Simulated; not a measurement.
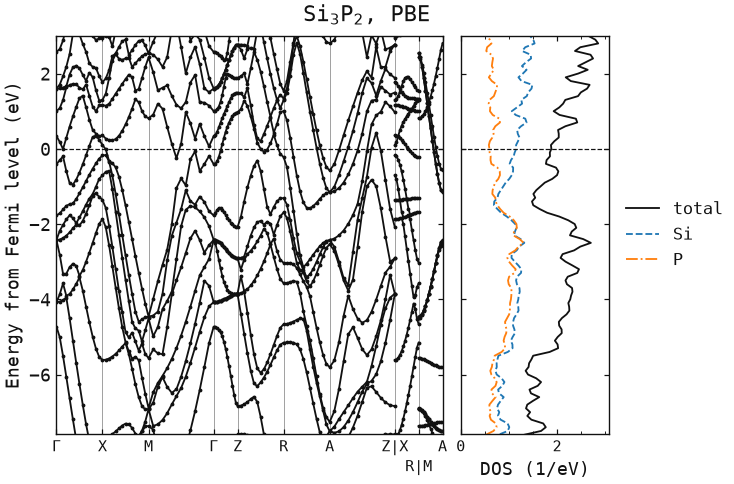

Band structure and density of states. Energies are counted from the Fermi level. The partial curves are projected on Löwdin-orthogonalised atomic shells.

What lattice type does the k path imply?

Answer. A primitive tetragonal lattice: the path Γ–X–M–Γ–Z–R–A–Z|X–R|M–A runs through the special points of its Brillouin zone.

Calculation on Si3P2, space group P-4m2, 5 atoms in the cell.

DFT PBE, scalar-relativistic, plane waves, PAW, no spin polarisation, 12×12×6 k mesh, 420 eV cutoff, Gaussian smearing of 0.1 eV.

Is there a gap at the Fermi level?

Answer. A metal: 5 bands cross the Fermi level along this path.

Which levels at Γ lie nearest to the Fermi level?

Answer. At Γ the nearest levels lie 0.41 eV below and 0.34 eV above the Fermi level.

On which lines of the path do bands cross the Fermi level?

Answer. Bands cross the Fermi level on every line of the path.

Which states dominate at the Fermi level?

Answer. By projected weight, the states within 0.3 eV of the Fermi level are Si (65 %) and P (35 %).

The structure is an invented one, so it need not be a known or stable phase.

Time and hardware: the PBE single point behind this (5 atoms in its input) took 43 s (wall time) on one thread of AMD EPYC 9R45 (Zen 5), with a peak memory of 0.54 GiB. The command was `dft run input.yaml --threads 1 --pin off --max-ram 2560MiB --backend cpu --events-out ev --progress --plain --runs-dir out`. The host was shared, and the program was a development build.
